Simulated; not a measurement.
# Foreign atoms in GaN: formation energies and levels

Foreign atoms in GaN (P6₃mc): Cl on an N site (Cl_N); C on an N site (C_N); P on an N site (P_N); Se on an N site (Se_N); Br on an N site (Br_N); Sb on an N site (Sb_N). All were run with r²SCAN. Each line is the lowest formation energy of one defect, its slope the charge, its dots the transition levels. Chemical potentials are those of the pure elements.

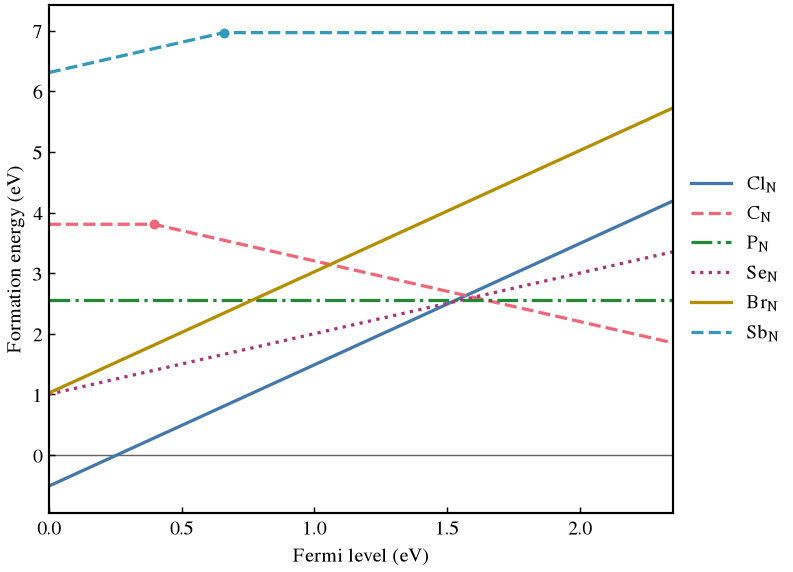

Cl_N, Se_N and Br_N are donors for every position of the Fermi level in the gap. C_N is an acceptor with its level in the gap, 0.40 eV above the valence edge. Sb_N is a donor with its level in the gap, 1.69 eV below the conduction edge.

| defect | charge states | transition levels above the valence edge (eV) |
| --- | --- | --- |
| Cl_N | +2 to 0 | none, +2 throughout |
| C_N | +1 to −1 | 0/−1 at 0.40 |
| P_N | 0 to −1 | none, 0 throughout |
| Se_N | +1 to 0 | none, +1 throughout |
| Br_N | +2 to 0 | none, +2 throughout |
| Sb_N | +1 to 0 | +1/0 at 0.66 |

Charged states carry finite-size corrections of up to 1.20 eV. The gap is 2.35 eV in r²SCAN, as a rule still less than the measured one. Compounds of the foreign elements can set lower chemical potentials, which raises each defect's energy by an amount of its own and leaves its levels alone; so compare slopes and levels rather than heights.

Unless a measurement is named, the values are calculated.

Measured cost of this study's runs, whether or not they are used above, on shared hosts:

| run | level | formula | atoms | charge | k-mesh | cutoff | hardware | runs | wall time |
| --- | --- | --- | --- | --- | --- | --- | --- | --- | --- |
| relaxation of atoms | r2SCAN, spin-polarised | Ga36N35Cl | 72 | -1 to +1 | 1×1×1 | 500 eV | 4 threads of Intel Xeon 6975P-C (Granite Rapids) | 3 | 5.8 to 11 min each |
| relaxation of atoms | r2SCAN | Ga36N35Cl | 72 | 0 to +2 | 1×1×1 | 500 eV | 4 threads of Intel Xeon 6975P-C (Granite Rapids) | 2 | 1.9 to 2.6 min each |
| relaxation of atoms and bands | r2SCAN | GaN | 4 | 0 | 3×3×2 | 500 eV | 4 threads of Intel Xeon 6975P-C (Granite Rapids) | 1 | 4.6 s |
| SCF and fields at the nuclei, from a saved state | r2SCAN, spin-polarised | Ga36N35Cl | 72 | -1 to +1 | 2×2×2 | 500 eV | 4 threads of Intel Xeon 6975P-C (Granite Rapids) | 3 | 3.2 to 3.9 min each |
| SCF, from a saved state | r2SCAN | Ga36N35Cl | 72 | 0 to +2 | 2×2×2 | 500 eV | 4 threads of Intel Xeon 6975P-C (Granite Rapids) | 5 | 84 s to 1.8 min each |
| SCF and bands | r2SCAN | GaN | 4 | 0 | 6×6×4 | 500 eV | 4 threads of Intel Xeon 6975P-C (Granite Rapids) | 1 | 3.4 s |
| place-levels (post-processing) | r2SCAN | Ga36N35Cl | 72 | 0 | – | – | 4 threads of Intel Xeon 6975P-C (Granite Rapids) | 1 | 0.52 s |
| relaxation of atoms | r2SCAN | Ga36CN35 | 72 | -1 to +1 | 1×1×1 | 500 eV | 4 threads of Arm Neoverse V2 | 2 | 2.3 to 4.9 min each |
| relaxation of atoms | r2SCAN, spin-polarised | Ga36CN35 | 72 | 0 to +1 | 1×1×1 | 500 eV | 4 threads of Arm Neoverse V2 | 2 | 6.8 to 8.2 min each |
| relaxation of atoms and bands | r2SCAN | GaN | 4 | 0 | 3×3×2 | 500 eV | 4 threads of Arm Neoverse V2 | 1 | 5.7 s |
| SCF, from a saved state | r2SCAN | Ga36CN35 | 72 | -1 to +1 | 2×2×2 | 500 eV | 4 threads of Arm Neoverse V2 | 2 | 2.5 to 3.2 min each |
| SCF, from a saved state | r2SCAN, spin-polarised | Ga36CN35 | 72 | 0 | 2×2×2 | 500 eV | 4 threads of Arm Neoverse V2 | 3 | 6.8 to 13 min each |
| SCF and fields at the nuclei, from a saved state | r2SCAN, spin-polarised | Ga36CN35 | 72 | 0 to +1 | 2×2×2 | 500 eV | 4 threads of Arm Neoverse V2 | 2 | 7.2 to 8.5 min each |
| SCF and bands | r2SCAN | GaN | 4 | 0 | 6×6×4 | 500 eV | 4 threads of Arm Neoverse V2 | 1 | 4.5 s |
| place-levels (post-processing) | r2SCAN | Ga36CN35 | 72 | 0 | – | – | 4 threads of Arm Neoverse V2 | 1 | 0.41 s |
| relaxation of atoms | r2SCAN, spin-polarised | Ga36PN35 | 72 | -1 to +1 | 1×1×1 | 500 eV | 8 threads of Arm Neoverse V1 | 2 | 4.1 to 5.6 min each |
| relaxation of atoms | r2SCAN | Ga36PN35 | 72 | 0 | 1×1×1 | 500 eV | 8 threads of Arm Neoverse V1 | 1 | 1.8 min |
| relaxation of atoms and bands | r2SCAN | GaN | 4 | 0 | 3×3×2 | 500 eV | 8 threads of Arm Neoverse V1 | 1 | 4 s |
| SCF and fields at the nuclei, from a saved state | r2SCAN, spin-polarised | Ga36PN35 | 72 | -1 to +1 | 2×2×2 | 500 eV | 8 threads of Arm Neoverse V1 | 2 | 4 to 6.2 min each |
| SCF, from a saved state | r2SCAN | Ga36PN35 | 72 | 0 | 2×2×2 | 500 eV | 8 threads of Arm Neoverse V1 | 3 | 95 s to 1.7 min each |
| SCF and bands | r2SCAN | GaN | 4 | 0 | 6×6×4 | 500 eV | 8 threads of Arm Neoverse V1 | 1 | 3.1 s |
| place-levels (post-processing) | r2SCAN | Ga36PN35 | 72 | 0 | – | – | 8 threads of Arm Neoverse V1 | 1 | 0.39 s |
| relaxation of atoms | r2SCAN | Ga36SeN35; Ga36BrN35 | 72 | -1 to +2 | 1×1×1 | 500 eV | 8 threads of Arm Neoverse V2 | 4 | 99 s to 3.5 min each |
| relaxation of atoms | r2SCAN, spin-polarised | Ga36SeN35; Ga36BrN35 | 72 | -1 to +1 | 1×1×1 | 500 eV | 8 threads of Arm Neoverse V2 | 4 | 4 to 8.7 min each |
| relaxation of atoms and bands | r2SCAN | GaN | 4 | 0 | 3×3×2 | 500 eV | 8 threads of Arm Neoverse V2 | 2 | 3.4 to 3.6 s each |
| SCF, from a saved state | r2SCAN | Ga36SeN35; Ga36BrN35 | 72 | -1 to +2 | 2×2×2 | 500 eV | 8 threads of Arm Neoverse V2 | 7 | 79 to 93 s each |
| SCF, from a saved state | r2SCAN, spin-polarised | Ga36SeN35 | 72 | 0 | 2×2×2 | 500 eV | 8 threads of Arm Neoverse V2 | 3 | 3.5 to 4 min each |
| SCF and fields at the nuclei, from a saved state | r2SCAN, spin-polarised | Ga36SeN35; Ga36BrN35 | 72 | -1 to +1 | 2×2×2 | 500 eV | 8 threads of Arm Neoverse V2 | 4 | 3.2 to 3.4 min each |
| SCF and bands | r2SCAN | GaN | 4 | 0 | 6×6×4 | 500 eV | 8 threads of Arm Neoverse V2 | 2 | 2.6 s each |
| place-levels (post-processing) | r2SCAN | Ga36SeN35; Ga36BrN35 | 72 | 0 | – | – | 8 threads of Arm Neoverse V2 | 2 | 0.42 to 0.44 s each |
| relaxation of atoms | r2SCAN, spin-polarised | Ga36SbN35 | 72 | -1 to +1 | 1×1×1 | 500 eV | 4 threads of Arm Neoverse V1 | 2 | 8.9 to 10 min each |
| relaxation of atoms | r2SCAN | Ga36SbN35 | 72 | 0 | 1×1×1 | 500 eV | 4 threads of Arm Neoverse V1 | 1 | 3.7 min |
| relaxation of atoms and bands | r2SCAN | GaN | 4 | 0 | 3×3×2 | 500 eV | 4 threads of Arm Neoverse V1 | 1 | 7.4 s |
| SCF and fields at the nuclei, from a saved state | r2SCAN, spin-polarised | Ga36SbN35 | 72 | -1 to +1 | 2×2×2 | 500 eV | 4 threads of Arm Neoverse V1 | 2 | 8.9 min to 1.9 h each |
| SCF, from a saved state | r2SCAN | Ga36SbN35 | 72 | 0 | 2×2×2 | 500 eV | 4 threads of Arm Neoverse V1 | 3 | 3.1 to 3.8 min each |
| SCF and bands | r2SCAN | GaN | 4 | 0 | 6×6×4 | 500 eV | 4 threads of Arm Neoverse V1 | 1 | 5.9 s |
| place-levels (post-processing) | r2SCAN | Ga36SbN35 | 72 | 0 | – | – | 4 threads of Arm Neoverse V1 | 1 | 0.42 s |

Each time is that of one step. Some steps read the files of earlier runs, which need not all be listed here.
